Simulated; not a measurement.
# Two ways to exchange couplings in CuH₄Cl₂O₂

CuH₄Cl₂O₂ (space group Pmna, No. 53), a = 8.056 Å, b = 3.728 Å and c = 7.395 Å. Both sets of couplings belong to the same antiferromagnetic state, calculated with the PBEsol+U functional (a plane-wave cutoff of 420 eV and 4 × 4 × 4 k-points for the magnetic cell of 36 atoms), with U = 6 eV on Cu d. One comes from small turns of the moments, whose directions were held while everything else could respond; the other from the magnetic force theorem: the moments turn rigidly by small angles and nothing else responds. Energies follow E = −Σ J(ij) e(i)·e(j) with each pair counted twice, so J > 0 favours parallel moments.

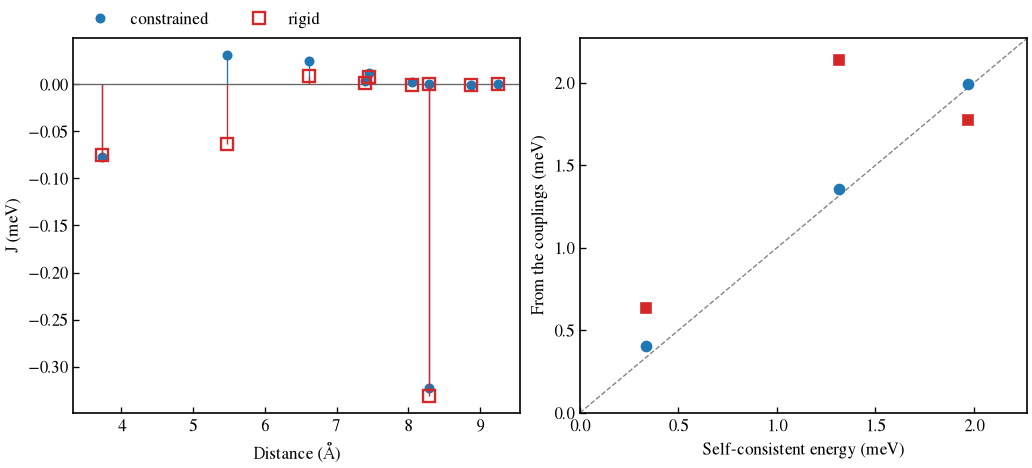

At 8.28 Å, where coupling is strongest, J is −0.16 meV with constrained and −0.17 meV with rigid moments (means over the pairs at this distance, which aren't all alike). The second plot sets the energies of three other collinear orders, as the couplings predict them, against self-consistent runs (all per magnetic atom and from this state). The constrained set is off by 0.07 meV at most, the rigid one by 0.83 meV, and the constrained set is closer for every order. Rigid moments are the cheaper approximation; they can miss the size of a coupling and at times its sign. Whether the real crystal orders in this way isn't compared here.

Run times and hardware (PBEsol+U, spin-polarised, CuH4Cl2O2, cutoff 420 eV), all on 1 × NVIDIA GB200 (shared by up to 2 runs) with 32 threads of Arm Neoverse V2, shared host:

| run | atoms | k-mesh | runs | wall time |
| --- | --- | --- | --- | --- |
| SCF | 18 | 4×8×4 | 2 | 2.1 to 2.7 s each |
| SCF | 36 | 4×8×2 | 1 | 5.9 s |
| SCF, exchange couplings and bands, from a saved state | 36 | 4×4×4 | 2 | 12 to 30 s each |

Each time is that of one step. Some steps read the files of earlier runs, which need not all be listed here.
